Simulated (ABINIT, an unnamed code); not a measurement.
# CaO2 (I4/mmm): Bethe-Salpeter spectra with ABINIT, part 2 of 3

Aim: the absorption spectrum of CaO2 (I4/mmm) with electron-hole interaction, and what each part of the kernel does.

ABINIT 10.8.3 and the unnamed code; PBEsol and many-body steps on it, plane waves. Known limits of the many-body steps: not at the basis limit; coarse k mesh; bindings not settled in the k mesh.

So far. Step 4 (Self-energy, 4×4×4 mesh, 28 bands, screening to 98 eV): The gap on the mesh goes from 2.93 eV to 5.78 eV, a correction of +2.85 eV. Step 5 (Excitons): The lowest state lies at 4.325 eV, 1.460 eV under the direct gap.

## Step 6: Triplet (no exchange term)

Level of this step: Bethe-Salpeter equation on PBEsol with a scissors shift, plane waves, norm-conserving pseudopotentials (ABINIT).

Contents of run.abi:

```
acell 3*1.0 Angstrom
rprim 
  -1.640122151100 1.640122151100 3.357568460000
  1.640122151100 -1.640122151100 3.357568460000
  1.640122151100 1.640122151100 -3.357568460000
ntypat 2
znucl 20 8
natom 3
typat 1 2 2
xred 
  0.500000000000 0.500000000000 0.000000000000
  0.887950980000 0.887950980000 0.000000000000
  0.112049020000 0.112049020000 0.000000000000
pp_dirpath "pseudos"
pseudos "Ca.upf, O.upf"
ecut 36
ngkpt 4 4 4
nshiftk 1
shiftk 0 0 0
kptopt 1
chksymbreak 0
istwfk *1
occopt 1
irdwfk 1
optdriver 99
bs_calctype 1
mbpt_sciss 2.849 eV
bs_loband 10
nband 14
bs_exchange_term 0
bs_coulomb_term 11
bs_coupling 0
bs_algorithm 1
bs_freq_mesh 0 10 0.1 eV
zcut 0.15 eV
ecuteps 3.6
ecutwfn 18
inclvkb 2
irdscr 1
indata_prefix "in"
outdata_prefix "out"
tmpdata_prefix "tmp"
```

Launch:

```
$ OMP_NUM_THREADS=1 mpirun -n 4 abinit run.abi > log
```

Numbers of over 12 decimals in the logs are rounded to 6 here.

The program printed:

```text
.Version 10.8.3 of ABINIT. v10.8.2 released Aug 2026.

 Symmetries : space group I4/m m m (#139); Bravais tI (body-center tetrag.)
[... echo of the input left out ...]
== DATASET  1 ==================================================================
-   mpi_nproc: 4, omp_nthreads: 1 (-1 if OMP is not activated)

--- !DatasetInfo
iteration_state: {dtset: 1, }
dimensions: {natom: 3, nkpt: 13, mband: 14, nsppol: 1, nspinor: 1, nspden: 1, mpw: 904, }
cutoff_energies: {ecut:  18.0, pawecutdg:  -1.0, }
electrons: {nelect:   2.20000000E+01, charge:   0.00000000E+00, occopt:   1.00000000E+00, tsmear:   1.00000000E-02, }

 Exciton: Calculation of dielectric properties by solving the Bethe-Salpeter equation
 in frequency domain and reciprocal space on a transitions basis set.
 Based on a program developed by L. Reining, V. Olevano, F. Sottile,
 S. Albrecht, and G. Onida. Incorporated in ABINIT by M. Giantomassi.

.Using double precision arithmetic ; gwpc =  8

[... cell and pseudopotentials left out ...]
--------------------------------------------------------------------------------

 ==== K-mesh for the wavefunctions ====
 Number of points in the irreducible wedge :    13
[... list of points left out ...]
 Together with 16 symmetry operations and time-reversal symmetry
 yields    64 points in the full Brillouin Zone.

 ==== Q-mesh for the screening function ====
 Number of points in the irreducible wedge :    13
[... list of points left out ...]
 Together with 16 symmetry operations and time-reversal symmetry
 yields    64 points in the full Brillouin Zone.

 vcoul_init : cutoff-mode = AUXILIARY_FUNCTION
 q-points for optical limit:   1
     1)      0.000010    0.000020    0.000030
 setmesh: FFT mesh size selected  =    15x   15x   15
[...]
average of density, n =  0.090157
 r_s =    1.3835
 omega_plasma =   28.9639 [eV]

. Writing resonant excitonic Hamiltonian on file out_BSR; file size=   0.00 [Gb].
 Direct diagonalization of the resonant excitonic Hamiltonian, Matrix size= 384
. Using LAPACK sequential version.
 Excitonic eigenvalues in eV up to n=   32
   3.91826   3.99489   4.92173   4.92310   4.95057   4.96120   5.04727   5.07080
   5.09712   5.11644   5.12729   5.13888   5.22248   5.22281   5.24711   5.25070
   5.28337   5.28677   5.41763   5.41925   5.48979   5.50087   5.52291   5.53496
   5.54837   5.56658   5.57118   5.59171   5.59240   5.60908   5.62550   5.63432

 First excitonic eigenvalue=    3.92 [eV]
 Last  excitonic eigenvalue=   12.14 [eV]

 GW  direct gap       5.78  0.00 [eV]
 EXC direct gap       3.92  0.00 [eV]
 EXC binding energy   1.87  0.00 [eV]

 Excitonic eigenvalues up to the GW energy gap [eV]
  1 (  3.92  0.00)
  2 (  3.99  0.00)
  3 (  4.92  0.00)
[...]
38 (  5.72  0.00)
 39 (  5.75  0.00)

 Macroscopic dielectric function:
 omega [eV] <KS_RPA_nlf>  <GW_RPA_nlf>  <BSE>
   0.0000   1.8886   0.0000   1.5821   0.0000   1.6746   0.0000
   0.1000   1.8890   0.0011   1.5821   0.0003   1.6748   0.0004
   0.2000   1.8901   0.0022   1.5824   0.0005   1.6752   0.0008
[...]
0.8000   1.9129   0.0096   1.5876   0.0021   1.6836   0.0034
   0.9000   1.9197   0.0110   1.5890   0.0024   1.6860   0.0039

 Writing KS-RPA macroscopic dielectric function without local fields to file: out_RPA_NLF_MDF
 Writing GW-RPA macroscopic dielectric function without local fields to file: out_GW_NLF_MDF
 Writing EXC Macroscopic dielectric function to file: out_EXC_MDF

== END DATASET(S) ==============================================================
================================================================================

 -outvars: echo values of variables after computation  --------
           etotal      0.0000000000E+00
            nband          14
             nkpt          13
          spgroup         139
 [... the other variables as echoed above ...]

 Calculation completed.
```

The lowest triplet lies at 3.918 eV; without spin-orbit coupling triplets are dark, so no spectrum is read.

## Step 7: Beyond Tamm-Dancoff

run.abi, as its differences from that of step 6:

```diff
@@ -29,5 +29,5 @@
 nband 14
-bs_exchange_term 0
+bs_exchange_term 1
 bs_coulomb_term 11
-bs_coupling 0
+bs_coupling 1
 bs_algorithm 1
```

The program printed:

```text
.Version 10.8.3 of ABINIT. v10.8.2 released Aug 2026.

 Symmetries : space group I4/m m m (#139); Bravais tI (body-center tetrag.)
[... echo of the input left out ...]
== DATASET  1 ==================================================================
-   mpi_nproc: 4, omp_nthreads: 1 (-1 if OMP is not activated)

--- !DatasetInfo
iteration_state: {dtset: 1, }
dimensions: {natom: 3, nkpt: 13, mband: 14, nsppol: 1, nspinor: 1, nspden: 1, mpw: 904, }
cutoff_energies: {ecut:  18.0, pawecutdg:  -1.0, }
electrons: {nelect:   2.20000000E+01, charge:   0.00000000E+00, occopt:   1.00000000E+00, tsmear:   1.00000000E-02, }

 Exciton: Calculation of dielectric properties by solving the Bethe-Salpeter equation
 in frequency domain and reciprocal space on a transitions basis set.
 Based on a program developed by L. Reining, V. Olevano, F. Sottile,
 S. Albrecht, and G. Onida. Incorporated in ABINIT by M. Giantomassi.

.Using double precision arithmetic ; gwpc =  8

[... cell and pseudopotentials left out ...]
--------------------------------------------------------------------------------

 ==== K-mesh for the wavefunctions ====
 Number of points in the irreducible wedge :    13
[... list of points left out ...]
 Together with 16 symmetry operations and time-reversal symmetry
 yields    64 points in the full Brillouin Zone.

 ==== Q-mesh for the screening function ====
 Number of points in the irreducible wedge :    13
[... list of points left out ...]
 Together with 16 symmetry operations and time-reversal symmetry
 yields    64 points in the full Brillouin Zone.

 vcoul_init : cutoff-mode = AUXILIARY_FUNCTION
 q-points for optical limit:   1
     1)      0.000010    0.000020    0.000030
 setmesh: FFT mesh size selected  =    15x   15x   15
[...]
q = (  0.000000  0.000000  0.697606) [r.l.u.]
 q = ( -0.493282  0.493282  0.493282) [r.l.u.]
 q = (  0.493282 -0.493282  0.493282) [r.l.u.]
 q = (  1.009820  1.009820 -1.009820) [r.l.u.]
 Number of electrons calculated from density =   21.9804; Expected =   22.0000
 average of density, n =  0.090157
 r_s =    1.3835
 omega_plasma =   28.9639 [eV]

. Writing resonant excitonic Hamiltonian on file out_BSR; file size=   0.00 [Gb].
. Writing coupling excitonic Hamiltonian on file out_BSC; file size=   0.00 [Gb].
. Direct diagonalization of the full excitonic Hamiltonian, Matrix size= 768
. Using LAPACK sequential version to solve FHv = ev with H positive definite.
 First excitonic eigenvalue:    4.38 [eV].
 Last  excitonic eigenvalue:   12.14 [eV].

 GW  direct gap       5.78  0.00 [eV]
 EXC direct gap       4.38  0.00 [eV]
 EXC binding energy   1.41  0.00 [eV]

 Excitonic eigenvalues up to the GW energy gap [eV]
385 (  4.38  0.00)
386 (  4.44  0.00)
387 (  4.93  0.00)
[...]
422 (  5.73  0.00)
423 (  5.76  0.00)

 Macroscopic dielectric function:
 omega [eV] <KS_RPA_nlf>  <GW_RPA_nlf>  <BSE>
   0.0000   1.8886   0.0000   1.5821   0.0000   1.6692  -0.0000
   0.1000   1.8890   0.0011   1.5821   0.0003   1.6694   0.0004
   0.2000   1.8901   0.0022   1.5824   0.0005   1.6698   0.0008
[...]
0.8000   1.9129   0.0096   1.5876   0.0021   1.6779   0.0033
   0.9000   1.9197   0.0110   1.5890   0.0024   1.6803   0.0038

 Writing KS-RPA macroscopic dielectric function without local fields to file: out_RPA_NLF_MDF
 Writing GW-RPA macroscopic dielectric function without local fields to file: out_GW_NLF_MDF
 Writing EXC Macroscopic dielectric function to file: out_EXC_MDF

== END DATASET(S) ==============================================================
================================================================================

 -outvars: echo values of variables after computation  --------
           etotal      0.0000000000E+00
            nband          14
             nkpt          13
          spgroup         139
 [... the other variables as echoed above ...]

 Calculation completed.
```

Numbers from this step:

```
direct gap of the transition levels              : 5.785 eV
transitions in the window                        : 384
lowest state                                     : 4.38 eV
binding of the lowest state below the direct gap : 1.405 eV
Coulomb term of one mesh cell                    : 0.9344 eV
```

The binding is 1.5 times the screened Coulomb term of one mesh cell (0.93 eV), so it is not shown settled.

The lowest state lies at 4.380 eV, 1.405 eV under the direct gap.

The ε₂ has structure finer than the step of the table below, so its rows give means over 1 eV, whole bins alone (the curve runs from 0 to 10 eV). Peaks (eV: height): BSE 5.6: 2.14, 7.8: 3.07, 8.5: 2.73, 8.9: 3.00; no electron-hole interaction 6.5: 1.94, 9.0: 1.99, 9.9: 3.76; Kohn-Sham, no shift 3.7: 1.84, 7.0: 3.88.

Mean over the three Cartesian directions of q; broadening 0.15 eV; transition window only. Limits: finite bands, cutoff and mesh; coarse k mesh; exciton not shown settled in the k mesh. ε₂ against photon energy; means over each step:

```
photon energy (eV)      BSE  no electron-hole interaction  Kohn-Sham, no shift
                 1  0.00441                       0.00274               0.0138
                 2   0.0105                       0.00616               0.0514
                 3   0.0233                        0.0115                0.551
                 4    0.135                        0.0229                 1.20
                 5    0.629                        0.0727                0.453
                 6     1.16                         0.778                 1.42
                 7    0.561                          1.02                 2.89
                 8     2.08                         0.475                0.745
                 9     2.30                          1.70                0.182
```

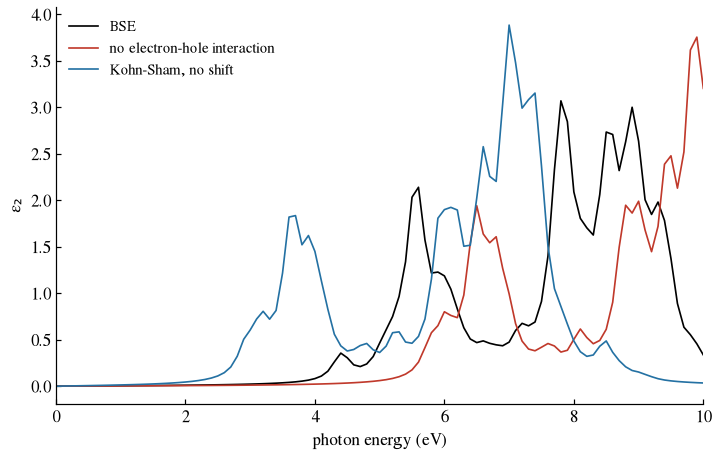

ε₂, plotted against photon energy.

## Step 8: Dielectric constant by perturbation theory

This step: unnamed code; DFT, PBEsol, linear response to an electric field, plane waves, PAW.

ε∞ sets how strongly the crystal screens. Perturbation theory gives it with local fields and without a sum over empty bands.

Contents of input.yaml:

```yaml
crystal:
  lattice:
    - [-1.6401221511, 1.6401221511, 3.35756846]
    - [1.6401221511, -1.6401221511, 3.35756846]
    - [1.6401221511, 1.6401221511, -3.35756846]
  atoms:
    - { symbol: Ca, position: [0.5, 0.5, 0.0] }
    - { symbol: O, position: [0.88795098, 0.88795098, 0.0] }
    - { symbol: O, position: [0.11204902, 0.11204902, 0.0] }
kpoints:
  mp_grid: { grid: [10, 10, 10] }
hamiltonian:
  xc: pbesol
scf:
  occupations: { method: fixed }
dielectric: {}
```

Launch:

```
$ dft run input.yaml --threads 4 --pin off --max-ram 7372MiB --backend cpu --events-out ev --progress --plain --runs-dir out
```

The program printed:

```text
Engine: dft, aarch64-unknown-linux-gnu
Pseudopotentials: kind: paw
Pseudopotential: Ca, paw, valence charge 10, recommended cutoff 420 eV (normal), Ca.paw
Pseudopotential: O, paw, valence charge 6, recommended cutoff 420 eV (normal), O.paw
Functional definition: PBEsol
  exchange = pbesol_x
  correlation = pbesol_c
Crystal: 3 atoms, lattice volume = 36.127 Å³
[...]
-0.00000    2.68165   -0.00000
        -0.00000    0.00000    2.40785
    site 1:
        -1.34082    0.00000   -0.00000
         0.00000   -1.34082   -0.00000
        -0.00000    0.00000   -1.20392
    site 2:
        -1.34082    0.00000   -0.00000
        -0.00000   -1.34082    0.00000
         0.00000    0.00000   -1.20392
  Z* charge neutrality: 1.507e-5 e pre-enforcement
  k-mesh period / interband length: 32.8 Å / 1.05 Å = 31.13 at k = (0.0000, -0.5000, 0.0000), direct gap 3.304 eV — 14 or more, which is no proof of convergence
[key lines of the parts left out:]
SCF converged after 8 iterations
Free energy (F): -2916.192290 eV
Fermi energy:    7.870086 eV
```

Wall time 22 s (4 threads); peak memory 0.72 GiB; 87 s of CPU time.

The field response gives a mean ε∞ of 3.51, which the model screening below takes as its input.

## Step 9: Model screening

This step: ABINIT 10.8.3; Bethe-Salpeter equation on PBEsol with a scissors shift, plane waves, norm-conserving pseudopotentials.

run.abi, as its differences from that of step 7:

```diff
@@ -27,9 +27,9 @@
 mbpt_sciss 2.849 eV
-bs_loband 10
-nband 14
+bs_loband 7
+nband 18
 bs_exchange_term 1
-bs_coulomb_term 11
-bs_coupling 1
-bs_algorithm 1
-bs_freq_mesh 0 10 0.1 eV
+bs_coulomb_term 21
+bs_coupling 0
+bs_algorithm 2
+bs_freq_mesh 0 12 0.1 eV
 zcut 0.15 eV
@@ -38,3 +38,6 @@
 inclvkb 2
-irdscr 1
+mdf_epsinf 3.51
+irdden 1
+bs_haydock_niter 300
+bs_haydock_tol -0.02 0
 indata_prefix "in"
```

Launch:

```
$ OMP_NUM_THREADS=1 mpirun -n 4 abinit run.abi > log
```

The program printed:

```text
.Version 10.8.3 of ABINIT. v10.8.2 released Aug 2026.

 Symmetries : space group I4/m m m (#139); Bravais tI (body-center tetrag.)
[... echo of the input left out ...]
== DATASET  1 ==================================================================
-   mpi_nproc: 4, omp_nthreads: 1 (-1 if OMP is not activated)

--- !DatasetInfo
iteration_state: {dtset: 1, }
dimensions: {natom: 3, nkpt: 13, mband: 18, nsppol: 1, nspinor: 1, nspden: 1, mpw: 904, }
cutoff_energies: {ecut:  18.0, pawecutdg:  -1.0, }
[...]
0.1000   3.1520   0.0015   2.5535   0.0004   2.7004   0.0007
   0.2000   3.1536   0.0031   2.5540   0.0009   2.7011   0.0013
[...]
0.8000   3.1853   0.0132   2.5630   0.0036   2.7146   0.0055
   0.9000   3.1947   0.0151   2.5656   0.0041   2.7185   0.0062

== END DATASET(S) ==============================================================
================================================================================

 -outvars: echo values of variables after computation  --------
           etotal      0.0000000000E+00
            nband          18
             nkpt          13
          spgroup         139
 [... the other variables as echoed above ...]

 Calculation completed.
```

Numbers from this step:

```yaml
direct_gap_of_the_transition_levels: 5.785 eV
transitions_in_the_window: 2240
coulomb_term_of_one_mesh_cell: 0.8819 eV
```

(Continued in part 3 of 3.)

[Paths, hosts, dates, memory and timing lines, banners, echoed tables and standing remarks are left out of the program output.]

[Logs are printed without paths, hosts, clocks, repeated set-up lines and the standing remarks that a program may print on its own settings, such as how far it seeks lower states.]

[Runs of the session that timed out or met a known fault of the program may be left out.]

[Hosts, paths, dates, database ids (printed as entryN), source tags and the programs' standing remarks are cut or masked in the printed files.]

[G0W0 gaps are taken among the corrected bands and points alone; a level outside them can change the order at an edge.]

[Where the unnamed code stands beside ABINIT at settings called matched, ABINIT's density can come from a denser mesh and the files from another edition; pairs whose starting gaps differed by over 0.03 eV were left out, so agreement reads better than it is.]
